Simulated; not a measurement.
**H_Al in AlH3 (R-3c), charge +1**

Wanted: the geometry of H_Al at charge +1 in AlH3 (R-3c), and the states that it brings. We take a cell of 64 host atoms with 1 Al taken out and 1 H put in.

Program: an electronic-structure code. Level of theory: plane-wave PAW DFT, LDA and r2SCAN; relaxation and single points of a defect supercell at fixed charge in a uniform background. Results are calculated unless marked as measured.

### Step 1. Set-up

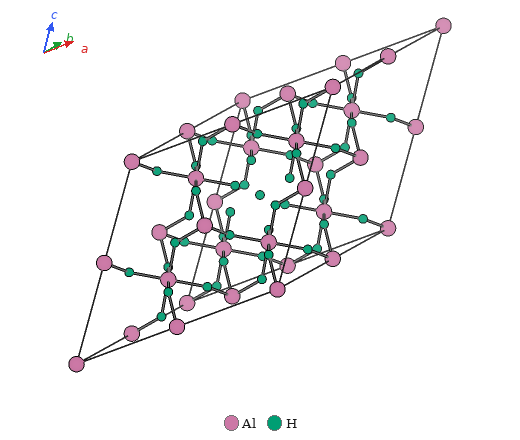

The starting structure, seen slightly off an axis (aluminium pink, hydrogen teal). Bonds to atoms that aren't drawn are left out. Some periodic images of atoms are drawn too.

The cell holds 64 atoms: 15 Al and 49 H. Its edges and angles: a = 9.236 Å, b = 9.236 Å, c = 9.236 Å, α = 55.4°, β = 55.4°, γ = 55.4°. It derives from AlH3 (space group R-3c). Nearest the centre at fractional (0.500, 0.500, 0.500): H58 at 0.00 Å, H56 at 1.71 Å, H13 at 1.71 Å, H23 at 1.71 Å, H38 at 1.71 Å, H28 at 1.71 Å, H43 at 1.71 Å, H39 at 3.04 Å. The cell carries charge +1.

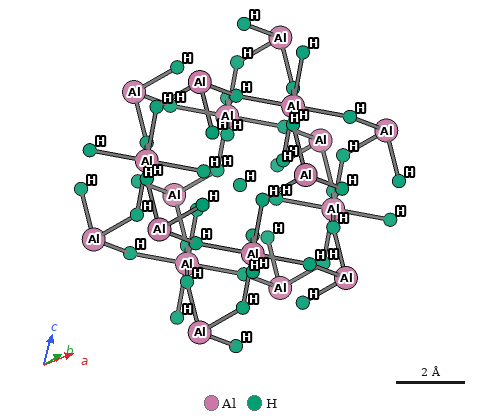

The atoms within 5 Å of the centre.

Coordinates:

```xyz
64
Lattice="4.2944 2.4794 7.7916 -4.2944 2.4794 7.7916 0.0000 -4.9587 7.7916" Properties=species:S:1:pos:R:3 pbc="T T T"
Al    0.0000    0.0000    5.8437
Al    0.0000    0.0000    0.0000
H    -0.7360    1.2045    4.8698
H     1.4112    0.0352    4.8698
H     0.6751    1.2397    6.8177
H    -1.4112   -0.0352    6.8177
H     0.7360   -1.2045    6.8177
H    -0.6751   -1.2397    4.8698
Al    0.0000   -2.4794    9.7396
Al    0.0000   -2.4794    3.8958
H    -0.7360   -1.2748    8.7656
H     1.4112   -2.4442    8.7656
H     0.6751   -1.2397   10.7135
H    -1.4112   -2.5145   10.7135
H     0.7360   -3.6839   10.7135
H    -0.6751   -3.7190    8.7656
Al   -2.1472    1.2397    9.7396
Al   -2.1472    1.2397    3.8958
H    -2.8832    2.4442    8.7656
H    -0.7360    1.2748    8.7656
H    -1.4720    2.4794   10.7135
H    -3.5584    1.2045   10.7135
H    -1.4112    0.0352   10.7135
H    -2.8223    0.0000    8.7656
Al   -2.1472   -1.2397   13.6354
Al   -2.1472   -1.2397    7.7916
H    -2.8832   -0.0352   12.6614
H    -0.7360   -1.2045   12.6614
H    -1.4720    0.0000   14.6093
H    -3.5584   -1.2748   14.6093
H    -1.4112   -2.4442   14.6093
H    -2.8223   -2.4794   12.6614
Al    2.1472    1.2397    9.7396
Al    2.1472    1.2397    3.8958
H     1.4112    2.4442    8.7656
H     3.5584    1.2748    8.7656
H     2.8223    2.4794   10.7135
H     0.7360    1.2045   10.7135
H     2.8832    0.0352   10.7135
H     1.4720    0.0000    8.7656
Al    2.1472   -1.2397   13.6354
Al    2.1472   -1.2397    7.7916
H     1.4112   -0.0352   12.6614
H     3.5584   -1.2045   12.6614
H     2.8223    0.0000   14.6093
H     0.7360   -1.2748   14.6093
H     2.8832   -2.4442   14.6093
H     1.4720   -2.4794   12.6614
Al    0.0000    2.4794   13.6354
Al    0.0000    2.4794    7.7916
H    -0.7360    3.6839   12.6614
H     1.4112    2.5145   12.6614
H     0.6751    3.7190   14.6093
H    -1.4112    2.4442   14.6093
H     0.7360    1.2748   14.6093
H    -0.6751    1.2397   12.6614
Al    0.0000    0.0000   17.5312
H     0.0000    0.0000   11.6875
H    -0.7360    1.2045   16.5572
H     1.4112    0.0352   16.5572
H     0.6751    1.2397   18.5052
H    -1.4112   -0.0352   18.5052
H     0.7360   -1.2045   18.5052
H    -0.6751   -1.2397   16.5572
```

Screening for the image-charge correction: ε∞ = (5.15, 5.15, 5.35), ε0 = (11.67, 11.67, 14.54), computed on the host (DFPT, LDA).

The cell's shortest repeat is 8.6 Å.

The run is spin-polarised, with the moment locked to 1 μB.

### Step 2. Relaxing the atoms, LDA

Random displacements of about 0.03 Å break the site symmetry at the start, so that the relaxation can reach a distorted minimum if there is one. Forces are taken at the zone centre alone. The cell holds 1 electron fewer than the neutral one, with a uniform background that keeps it neutral on the whole. The electron count is odd, so at least one spin is unpaired; this run locks the moment at 1 μB.

A first try with fixed occupations did not converge (60 cycles in all, 20 s). This run has a Fermi–Dirac width of 0.01 eV.

File qp1_M1.relax_smeared/input.yaml:

```yaml
crystal:
  lattice:
    - [2.14718722, 1.23967914, 3.89582123]
    - [-2.14718722, 1.23967914, 3.89582123]
    - [0.0, -2.47935823, 3.89582125]
  atoms:
    - { symbol: Al, position: [0.5, 0.5, 0.5] }
    - { symbol: Al, position: [0.0, 0.0, 0.0] }
    - { symbol: H, position: [0.40721507, 0.75, 0.09278493] }
    - { symbol: H, position: [0.75, 0.09278493, 0.40721507] }
    - { symbol: H, position: [0.90721507, 0.59278493, 0.25] }
    - { symbol: H, position: [0.25, 0.90721507, 0.59278493] }
    - { symbol: H, position: [0.59278493, 0.25, 0.90721507] }
    - { symbol: H, position: [0.09278493, 0.40721507, 0.75] }
  supercell: [2, 2, 2]
  defects: [{ substitution: { at: 57, symbol: H } }]
total_charge: 1
basis:
  ecutwfc: 420
  xc_grid: 2
hamiltonian:
  xc: lda
kpoints:
  mp_grid: { grid: [1, 1, 1] }
magnetization:
  spin_polarized: true
  initial_magnetization: 1
  spin_locking: { lock_magnetization: hard }
scf:
  occupations: { method: fermi_dirac, width: 0.01 }
  max_iter: 60
output:
  forces: true
  charged_corrections:
    epsilon: [5.15, 5.15, 5.35]
    static_epsilon: [11.67, 11.67, 14.54]
relax:
  f_tol: 0.02
  max_steps: 80
  random_displacement: { amplitude: 0.03, seed: 6345 }
checkpoint:
  write: "../qp1_M1.relax_smeared.run"
  compress: false
  write_wavefunctions: true
  write_every: 100000
```

On the command line:

```sh
> dft run input.yaml --threads 2 --pin off --max-ram 3768MiB --backend cpu --events-out ev --progress --plain --runs-dir out
```

Numbers of over 12 decimals in the logs are rounded to 6 here.

The log of the run:

```text
[... repeated set-up lines and file paths are left out, and long positions are rounded to six places ...]
Engine: dft, aarch64-unknown-linux-gnu
Pseudopotentials: kind: paw
Pseudopotential: Al, paw, valence charge 3, recommended cutoff 420 eV (normal), Al.paw
Pseudopotential: H, paw, valence charge 1, recommended cutoff 420 eV (normal), H.paw
Functional definition: SPW92
  exchange = slater_x
  correlation = pw_c
Crystal: 64 atoms, lattice volume = 497.759 Å³
Basis set: ecut = 420 eV, 9777 PW (Γ), exchange–correlation on 128×128×128 points (8 copies of the dense FFT grid, shifted against one another)
Bands: 111, of which v1, the nominal top of the filled ones, is band 47 counted from 1 (46 counted from 0)
Symmetry: 1 space group operations
k-points: 1
Non-local potential: Al, projectors of the file, l = 0: 2, l = 1: 2, l = 2: 1
Non-local potential: H, projectors of the file, l = 0: 2, l = 1: 1
PAW form: soft (Blöchl's): semilocal exchange-correlation on the pseudo side does not see the compensation charge
PAW frozen core: Al, regenerated for the run's functional, and the local potential with it (the file was generated under x = pbe(κ = 0.804, μ = 0.219515), c = pbe(β = 0.066725))
PAW one-centre angular grid: Al, 110 points (default); XC on 64 Gauss nodes
PAW one-centre angular grid: H, 110 points (default); XC on 64 Gauss nodes
Starting moments: Σ|m| = 1 μB on 64 of 64 sites
Initial wavefunctions: pseudopotential atomic-orbital guess
Functional: x = slater, c = lda
SCF iter   1: F=—  HF=-8461.731052 eV  |F-HF|=—  |Δ(HF+E_count)|=         —  Δρ=4.20e-2 (↑4.20e-2 ↓4.20e-2)  dr2=2.87e1  dr2_m=6.04e-2  M=1.000 μB ∫|m|=1.015 μB  β_m=0.30  ethr=3.10e-3  ⟨swp⟩=6.0  Hψ=1074  notcnv=0  defer=89
preconditioner: auto → Resta (q_TF=auto, 2.063 Å⁻¹)  ε∞=2.9  [insulator: Δε(μ)=0.049 eV  Ē_g=11.685 eV  σ=0.010 eV  W_gap=0.84  n_scr=70 (ndim 8)  ℏωp=16.1 eV  f_vac=0.000  D(μ)=14.35/eV (n_scr^D=100)  ε∞_Penn≈2.9]
spin=Collinear: Resta preconditioning applied to the charge; magnetization (m = ρ↑ − ρ↓) channel mixes plain (no charge-response kernel on spin).
SCF iter   2: F=—  HF=-8456.326030 eV  |F-HF|=—  |Δ(HF+E_count)|=    5.41e0  Δρ=2.87e-2 (↑2.87e-2 ↓2.82e-2)  dr2=1.29e1  dr2_m=3.95e-2  M=1.000 μB ∫|m|=1.021 μB  β_m=0.58  ethr=3.10e-3  ⟨swp⟩=3.0  Hψ=359  notcnv=0  defer=106
SCF iter   3: F=—  HF=-8453.501731 eV  |F-HF|=—  |Δ(HF+E_count)|=    2.82e0  Δρ=1.72e-2 (↑1.72e-2 ↓1.49e-2)  dr2=1.11e1  dr2_m=3.56e-2  M=1.000 μB ∫|m|=1.054 μB  β_m=0.45  ethr=3.10e-3  ⟨swp⟩=2.5  Hψ=221  notcnv=0  defer=106
SCF iter   4: F=—  HF=-8451.957162 eV  |F-HF|=—  |Δ(HF+E_count)|=    1.54e0  Δρ=7.86e-3 (↑7.86e-3 ↓3.99e-3)  dr2=1.18e0  dr2_m=4.67e-2  M=1.000 μB ∫|m|=1.131 μB  β_m=0.51  ethr=3.10e-3  ⟨swp⟩=2.0  Hψ=260  notcnv=0  defer=112
SCF iter   5: F=—  HF=-8451.805804 eV  |F-HF|=—  |Δ(HF+E_count)|=   1.51e-1  Δρ=2.80e-3 (↑2.80e-3 ↓2.24e-3)  dr2=1.18e-1  dr2_m=9.50e-3  M=1.000 μB ∫|m|=1.063 μB  β_m=0.59  ethr=1.26e-3  ⟨swp⟩=2.0  Hψ=120  notcnv=0  defer=112
SCF iter   6: F=—  HF=-8451.812555 eV  |F-HF|=—  |Δ(HF+E_count)|=   6.75e-3  Δρ=2.05e-3 (↑2.05e-3 ↓1.72e-3)  dr2=1.12e-1  dr2_m=4.66e-3  M=1.000 μB ∫|m|=1.071 μB  β_m=0.51  ethr=1.27e-4  ⟨swp⟩=2.0  Hψ=278  notcnv=0  defer=112
SCF iter   7: F=—  HF=-8451.805566 eV  |F-HF|=—  |Δ(HF+E_count)|=   6.99e-3  Δρ=1.57e-3 (↑1.57e-3 ↓1.03e-3)  dr2=3.62e-2  dr2_m=3.87e-3  M=1.000 μB ∫|m|=1.077 μB  β_m=0.50  ethr=1.21e-4  ⟨swp⟩=2.0  Hψ=128  notcnv=0  defer=112
SCF iter   8: F=—  HF=-8451.806169 eV  |F-HF|=—  |Δ(HF+E_count)|=   6.03e-4  Δρ=1.14e-3 (↑1.14e-3 ↓8.03e-4)  dr2=1.64e-2  dr2_m=2.54e-3  M=1.000 μB ∫|m|=1.082 μB  β_m=0.49  ethr=3.89e-5  ⟨swp⟩=1.5  Hψ=111  notcnv=0  defer=112
SCF iter   9: F=—  HF=-8451.807329 eV  |F-HF|=—  |Δ(HF+E_count)|=   1.16e-3  Δρ=9.81e-4 (↑9.81e-4 ↓3.79e-4)  dr2=9.57e-3  dr2_m=1.51e-3  M=1.000 μB ∫|m|=1.088 μB  β_m=0.46  ethr=1.77e-5  ⟨swp⟩=2.0  Hψ=118  notcnv=0  defer=112
SCF iter  10: F=—  HF=-8451.807840 eV  |F-HF|=—  |Δ(HF+E_count)|=   5.11e-4  Δρ=3.28e-4 (↑3.28e-4 ↓2.31e-4)  dr2=1.35e-3  dr2_m=1.66e-4  M=1.000 μB ∫|m|=1.091 μB  β_m=0.48  ethr=1.03e-5  ⟨swp⟩=2.0  Hψ=156  notcnv=0  defer=112
SCF iter  11: F=—  HF=-8451.807858 eV  |F-HF|=—  |Δ(HF+E_count)|=   1.81e-5  Δρ=3.10e-4 (↑3.10e-4 ↓2.33e-4)  dr2=7.36e-4  dr2_m=2.64e-4  M=1.000 μB ∫|m|=1.091 μB  β_m=0.55  ethr=1.45e-6  ⟨swp⟩=1.0  Hψ=222  notcnv=0  defer=112
SCF iter  12: F=—  HF=-8451.808063 eV  |F-HF|=—  |Δ(HF+E_count)|=   2.05e-4  Δρ=2.09e-4 (↑1.93e-4 ↓2.09e-4)  dr2=3.60e-4  dr2_m=1.49e-4  M=1.000 μB ∫|m|=1.092 μB  β_m=0.72  ethr=7.91e-7  ⟨swp⟩=2.0  Hψ=122  notcnv=0  defer=112
SCF iter  13: F=—  HF=-8451.808509 eV  |F-HF|=—  |Δ(HF+E_count)|=   4.45e-4  Δρ=2.45e-4 (↑2.45e-4 ↓2.17e-4)  dr2=1.36e-3  dr2_m=1.09e-4  M=1.000 μB ∫|m|=1.094 μB  β_m=0.49  ethr=3.87e-7  ⟨swp⟩=2.0  Hψ=198  notcnv=0  defer=112  recentre
SCF iter  14: F=—  HF=-8451.808468 eV  |F-HF|=—  |Δ(HF+E_count)|=   4.07e-5  Δρ=1.55e-4 (↑8.29e-5 ↓1.55e-4)  dr2=9.00e-5  dr2_m=6.28e-5  M=1.000 μB ∫|m|=1.094 μB  β_m=0.77  ethr=3.87e-7  ⟨swp⟩=2.0  Hψ=130  notcnv=0  defer=112
SCF iter  15: F=—  HF=-8451.808783 eV  |F-HF|=—  |Δ(HF+E_count)|=   3.15e-4  Δρ=1.85e-4 (↑1.85e-4 ↓6.21e-5)  dr2=3.35e-4  dr2_m=5.09e-5  M=1.000 μB ∫|m|=1.097 μB  β_m=0.31  ethr=9.68e-8  ⟨swp⟩=2.0  Hψ=204  notcnv=0  defer=112  recentre
SCF iter  16: F=—  HF=-8451.808743 eV  |F-HF|=—  |Δ(HF+E_count)|=   4.06e-5  Δρ=1.22e-4 (↑7.96e-5 ↓1.22e-4)  dr2=7.54e-5  dr2_m=4.06e-5  M=1.000 μB ∫|m|=1.096 μB  β_m=0.20  ethr=9.68e-8  ⟨swp⟩=2.0  Hψ=182  notcnv=0  defer=112
SCF iter  17: F=—  HF=-8451.808966 eV  |F-HF|=—  |Δ(HF+E_count)|=   2.23e-4  Δρ=9.88e-5 (↑9.88e-5 ↓7.03e-5)  dr2=3.67e-5  dr2_m=2.91e-5  M=1.000 μB ∫|m|=1.098 μB  β_m=0.47  ethr=8.10e-8  ⟨swp⟩=2.0  Hψ=204  notcnv=0  defer=112
SCF iter  18: F=—  HF=-8451.809141 eV  |F-HF|=—  |Δ(HF+E_count)|=   1.76e-4  Δρ=1.06e-4 (↑1.06e-4 ↓9.37e-5)  dr2=1.31e-4  dr2_m=3.24e-5  M=1.000 μB ∫|m|=1.103 μB  β_m=0.18  ethr=3.95e-8  ⟨swp⟩=2.5  Hψ=213  notcnv=0  defer=112  recentre
SCF iter  19: F=—  HF=-8451.809132 eV  |F-HF|=—  |Δ(HF+E_count)|=   9.46e-6  Δρ=6.75e-5 (↑5.97e-5 ↓6.75e-5)  dr2=3.92e-6  dr2_m=1.80e-5  M=1.000 μB ∫|m|=1.102 μB  β_m=0.75  ethr=1.08e-8  ⟨swp⟩=2.0  Hψ=432  notcnv=0
SCF iter  20: F=—  HF=-8451.809216 eV  |F-HF|=—  |Δ(HF+E_count)|=   8.35e-5  Δρ=7.23e-5 (↑5.67e-5 ↓7.23e-5)  dr2=1.88e-5  dr2_m=1.76e-5  M=1.000 μB ∫|m|=1.105 μB  β_m=0.88  ethr=4.21e-9  ⟨swp⟩=4.0  Hψ=485  notcnv=0
[...]
relax step  22: F+E_penalty+E_count = -8459.45509477 eV  Δ(F+E_penalty+E_count) = -1.019e-2 eV  max|allowed force component| = 1.508e-1 eV/Å  Δτ_max = 0.0975 Å  (5 SCF iters, dr2 threshold 6.61e-6 eV, accepted)
relax step  23: F+E_penalty+E_count = -8459.45875602 eV  Δ(F+E_penalty+E_count) = -3.661e-3 eV  max|allowed force component| = 1.294e-1 eV/Å  Δτ_max = 0.0597 Å  (5 SCF iters, dr2 threshold 3.96e-6 eV, accepted)
relax step  24: F+E_penalty+E_count = -8459.42122993 eV  Δ(F+E_penalty+E_count) = +3.753e-2 eV  max|allowed force component| = 2.798e-1 eV/Å  Δτ_max = 0.2000 Å  (6 SCF iters, dr2 threshold 1.00e-5 eV, rejected (line search))
relax step  25: F+E_penalty+E_count = -8459.46699246 eV  Δ(F+E_penalty+E_count) = -8.236e-3 eV  max|allowed force component| = 5.485e-2 eV/Å  Δτ_max = 0.0994 Å  (7 SCF iters, accepted)
relax step  26: F+E_penalty+E_count = -8459.46818994 eV  Δ(F+E_penalty+E_count) = -1.197e-3 eV  max|allowed force component| = 1.374e-1 eV/Å  Δτ_max = 0.1000 Å  (6 SCF iters, dr2 threshold 5.41e-7 eV, accepted)
relax step  27: F+E_penalty+E_count = -8459.46917972 eV  Δ(F+E_penalty+E_count) = -9.898e-4 eV  max|allowed force component| = 1.659e-1 eV/Å  Δτ_max = 0.0162 Å  (4 SCF iters, dr2 threshold 3.39e-6 eV, accepted)
relax step  28: F+E_penalty+E_count = -8459.44153147 eV  Δ(F+E_penalty+E_count) = +2.765e-2 eV  max|allowed force component| = 2.156e-1 eV/Å  Δτ_max = 0.0650 Å  (5 SCF iters, dr2 threshold 2.75e-5 eV, rejected (line search))
relax step  29: F+E_penalty+E_count = -8459.47262642 eV  Δ(F+E_penalty+E_count) = -3.447e-3 eV  max|allowed force component| = 3.656e-2 eV/Å  Δτ_max = 0.0317 Å  (6 SCF iters, accepted)
relax step  30: F+E_penalty+E_count = -8459.47290885 eV  Δ(F+E_penalty+E_count) = -2.824e-4 eV  max|allowed force component| = 3.848e-2 eV/Å  Δτ_max = 0.0310 Å  (5 SCF iters, accepted)
relax step  31: F+E_penalty+E_count = -8459.47329908 eV  Δ(F+E_penalty+E_count) = -3.902e-4 eV  max|allowed force component| = 3.327e-2 eV/Å  Δτ_max = 0.0266 Å  (5 SCF iters, accepted)
relax step  32: F+E_penalty+E_count = -8459.47343788 eV  Δ(F+E_penalty+E_count) = -1.388e-4 eV  max|allowed force component| = 4.745e-3 eV/Å  Δτ_max = 0.0081 Å  (4 SCF iters, dr2 threshold 8.28e-7 eV, accepted)
iter 1 solved again at ethr=1.71e-11 eV; its pass at ethr=3.10e-3 eV (dr2=1.59e-8 eV) is discarded
SCF iter   1: F=—  HF=-8459.473438 eV  |F-HF|=—  |Δ(HF+E_count)|=         —  Δρ=8.85e-7 (↑8.85e-7 ↓8.53e-7)  dr2=1.60e-8  dr2_m=9.49e-11  M=1.000 μB ∫|m|=1.064 μB  β_m=0.30  ethr=1.71e-11  ⟨swp⟩=1.0  Hψ=620  notcnv=0  defer=116
SCF iter   2: F=-8459.473438 eV  HF=-8459.473438 eV  |F-HF|=2.46e-10  |Δ(HF+E_count)|=  1.09e-10  Δρ=6.47e-7 (↑6.47e-7 ↓6.31e-7)  dr2=8.31e-9  dr2_m=5.60e-11  M=1.000 μB ∫|m|=1.064 μB  ethr=1.71e-11  ⟨swp⟩=2.0  Hψ=320  notcnv=0
SCF 33 converged in 2 iterations: F = -8459.473438 eV  dr2 = 8.31e-9
relax step  33: F+E_penalty+E_count = -8459.47343788 eV  Δ(F+E_penalty+E_count) = -1.774e-9 eV  max|allowed force component| = 4.738e-3 eV/Å  Δτ_max = 0.0000 Å  (2 SCF iters, accepted)
NSCF: frozen V_eff on 1 k-points
the band table was solved once a step of the walk had ended and its energy, with any forces and stress, was formed, with the checks that follow a solve (1399 applications of the Hamiltonian). They found nothing against the state; [...]
SCF converged after 2 iterations
Magnetization: 1.0000 μB (47.0000 up, 46.0000 down)
Absolute magnetization: 1.0641 μB (∫|ρ↑−ρ↓|, with the PAW one-centre terms)
Spin contamination: 0.0002 ħ² per cell (⟨S²⟩ above its minimum at these occupations)
Per-site moments (μB) at R_I (Å): [(0.013003, 0.711187), (0.00941477, 0.687521), (0.00195121, 0.709418), [... 61 left out ...]
Free energy (F): -8459.473438 eV
Harris-Foulkes:  -8459.473438 eV  (|F-HF|=2.46e-10)
Internal energy: -8459.473438 eV  (E = F + TS)
E sigma→0 (E₀):  -8459.473438 eV
Fermi energy:    3.751546 (↑ 4.264961, ↓ 2.565487) eV
--- Per-component energies (eV) ---
  E_band       = -183.142063
  E_kinetic    = 1020.058512
  E_local      = -705.777989  (includes V_loc(G=0)·N_el)
  E_nonlocal   = 226.002172
  E_hartree    = 182.944446
  E_xc         = -1019.062808
  E_vxc        = -1000.156294  (∫ρ·V_xc dr)
  E_paw        = -6671.754803  (= ΣΔE_a)
  E_vpaw       = -89.097184  (= ΣTr[D̂ρ^β])
  E_aug_tail   = -0.060090  (compensation charges beyond the density's cutoff)
  E_ewald      = -1492.658626
  E_core_change = 0.835748  (= ΣΔE_core)
  E_smearing   = -0.000000  (= −TS)
  E_closure    = 0.000000  (closes the sum)
  E_deformation_potential = 10.554906  (in the stress; not in F)
  Σ components = -8459.473438   (vs F -8459.473438, Δ=0.00e0)
--- Forces (eV/Å), atoms counted from 1 ---
  atom   1  Al    -0.00092169    -0.00096662    -0.00096257
  atom   2  Al     0.00205445    -0.00025835     0.00211229
  [... 10 atoms left out ...]
  atom  13  H     -0.00247367    -0.00117652    -0.00021906
  [... 9 atoms left out ...]
  atom  23  H      0.00248667     0.00084209     0.00410216
  [... 3 atoms left out ...]
  atom  27  H      0.00022691    -0.00022974     0.00044863
  atom  28  H     -0.00046272     0.00405340    -0.00473851
  [... 9 atoms left out ...]
  atom  38  H     -0.00304214    -0.00012527    -0.00392947
  atom  39  H      0.00090027     0.00058477     0.00005416
  [... 3 atoms left out ...]
  atom  43  H     -0.00040807    -0.00415318    -0.00382789
  [... 8 atoms left out ...]
  atom  52  H     -0.00041202     0.00010353    -0.00054714
  [... 3 atoms left out ...]
  atom  56  H      0.00205061    -0.00169555     0.00230276
  [... 1 atom left out ...]
  atom  58  H      0.00445613     0.00452819     0.00436032
  [... 6 atoms left out ...]
  max |Σ_I F_I| component: 5.61e-5 eV/Å
--- Charged-cell corrections in eV (Makov–Payne, q = +1.000 e, ε = [11.670, 11.670, 14.540]) ---
  F (periodic)     = -8459.473438  (uncorrected; the corrections below are reported, never added to it)
  E_corr1          = +0.208954  (monopole, q²α_M/2ε̄L, of the cell on which ε is isotropic)
  F Makov-Payne    = -8459.264483  (F + E_corr1; no measured alignment; for a localised charge, not one spread in a band: unchecked)
  no potential alignment in this run, which stands beside a crystal: run the host's input off dft write-host-input, and read the two finished runs by dft place-levels (neither reads a slab, a wire or a sheet, whose cell leaves a vacuum)
--- Band table (eV) ---
  k-point 0 ↑: bands = ["-7.9391", "-6.1887", "-5.9152", "-5.7650", [... 103 left out ...] "12.9816", "13.1583", "13.2697", "13.5136"]
  k-point 0 ↓: bands = ["-7.9002", "-6.1553", "-5.8771", "-5.7243", [... 103 left out ...] "13.0221", "13.1979", "13.3114", "13.5603"]
--- Relaxed structure (33 steps of the walk, 30 accepted, 0 SCFs on fresh bases) ---
  F+E_penalty+E_count = -8459.47343788 eV   max|allowed force component| = 4.738e-3 eV/Å
  atoms:
    - { symbol: Al, position: [0.237691, 0.251379, 0.259707] }
    - { symbol: Al, position: [-0.005773, 0.021563, -0.006678] }
    [... 10 atoms left out ...]
    - { symbol: H, position: [0.457539, 0.296895, 0.632885] }
    [... 9 atoms left out ...]
    - { symbol: H, position: [0.563388, 0.462861, 0.314276] }
    [... 3 atoms left out ...]
    - { symbol: H, position: [0.193529, 0.867270, 0.557810] }
    - { symbol: H, position: [0.516400, 0.725181, 0.343039] }
    [... 9 atoms left out ...]
    - { symbol: H, position: [0.655338, 0.478693, 0.282620] }
    - { symbol: H, position: [0.781436, 0.123508, 0.461450] }
    [... 3 atoms left out ...]
    - { symbol: H, position: [0.690176, 0.387695, 0.542844] }
    [... 8 atoms left out ...]
    - { symbol: H, position: [0.863101, 0.552052, 0.211922] }
    [... 3 atoms left out ...]
    - { symbol: H, position: [0.527687, 0.706328, 0.432518] }
    [... 1 atom left out ...]
    - { symbol: H, position: [0.609807, 0.343440, 0.588358] }
    [... 6 atoms left out ...]
```

It took 2.3 min on 2 threads of Arm Neoverse V2, shared host; peak memory 0.64 GiB; 4.6 min of CPU time.

[end of part 1 of 2]

[Logs are printed without paths, hosts, clocks, repeated set-up lines and the standing remarks that a program may print on its own settings, such as how far it seeks lower states.]

[Hosts, paths, dates, database ids (printed as entryN), source tags and the programs' standing remarks are cut or masked in the printed files.]

[A defect's name tells the site on which it was built; relaxed atoms can leave that site.]

[For some hosts the program warned that the k-mesh of the response run may be too coarse for force constants and the static dielectric constant; such warnings are not shown here.]
